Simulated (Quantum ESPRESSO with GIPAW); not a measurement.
# ¹⁹F powder pattern of K₂ZrF₆ at rest

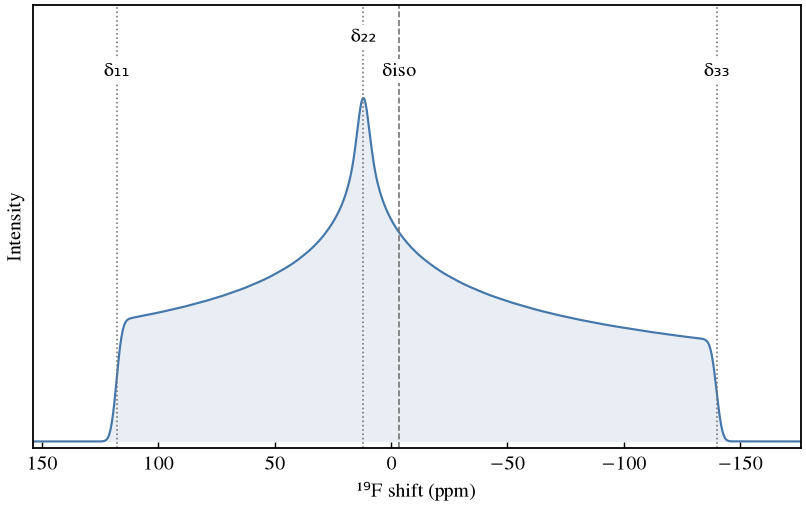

K₂ZrF₆ in the monoclinic space group C2/c. Shieldings were computed by the GIPAW method with PBEsol in Quantum ESPRESSO, after the atoms had been relaxed in the given cell. Shifts (zero: CFCl₃) follow from the shieldings by a line fitted to 14 measured values of other solids, which scatter about it by 7.1 ppm. The plot shows what one of the F sites, F(3), would give in a powder that doesn't spin, from the shielding tensor alone; couplings to other nuclei are left out, and 4.7 ppm of broadening is added. The tensor is scaled by the slope of the line, as the shift is.

F(3) has one Zr and four K at 2.05 to 3.15 Å. The pattern begins at δ₁₁ = 118.0 ppm, peaks at δ₂₂ = 11.9 ppm and ends at δ₃₃ = −139.8 ppm: the shifts with the field along each of the tensor's own axes. The span is 257.8 ppm and the skew 0.18. Fast spinning at the magic angle would gather all this into one line at the mean, −3.3 ppm. The most shielded direction (δ₃₃) points along the short bond to Zr.

Wall times in the study that this comes from, which may hold more runs than are used here (PBEsol, K2ZrF6, 18 atoms, k-mesh 3×3×3, cutoff 55 Ry), all on 4 MPI ranks of Arm Neoverse V1, shared host:

| program | run | wall time |
| --- | --- | --- |
| Quantum ESPRESSO's pw.x | SCF | 2.1 min |
| Quantum ESPRESSO's gipaw.x | NMR shieldings | 28 min |

Each time is that of one step. Some steps read the files of earlier runs, which need not all be listed here.

[This study's Quantum ESPRESSO runs used a patched development version (8.0dev).]
